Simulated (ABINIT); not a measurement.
# BiRh: crystal structure

BiRh in the hexagonal space group P6₃/mmc, with a = 4.112 Å and c = 5.642 Å. This is the relaxed structure, by PBEsol in ABINIT.

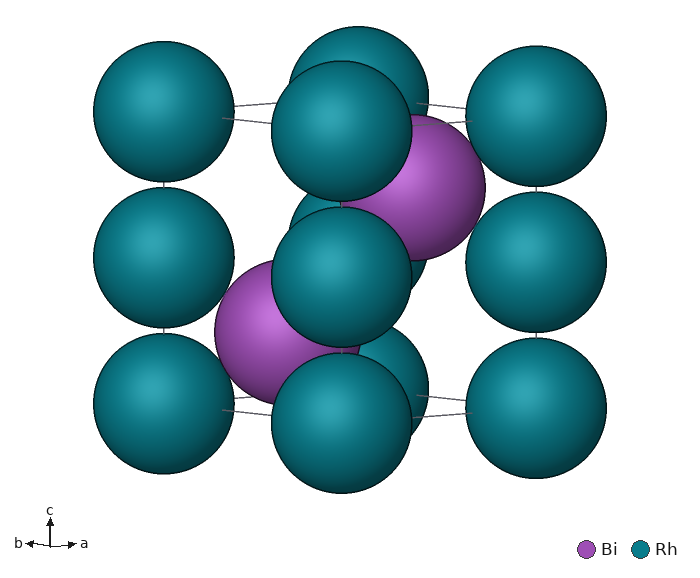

Balls are drawn so that nearest neighbours touch.

Around each Bi lie six Rh, at the corners of a trigonal prism, 2.76 Å away. Around each Rh lie six Bi and two Rh, 2.76–2.82 Å away.

With 2 formula units in a cell of 82.6 Å³ the density is 12.54 g/cm³.

Cost of the run (ABINIT, relax cell and atoms, PBEsol, BiRh, 4 atoms, k-mesh 12×12×6, cutoff 544.2 eV): 10 min of wall time on 4 MPI ranks of Arm Neoverse V2, shared host.
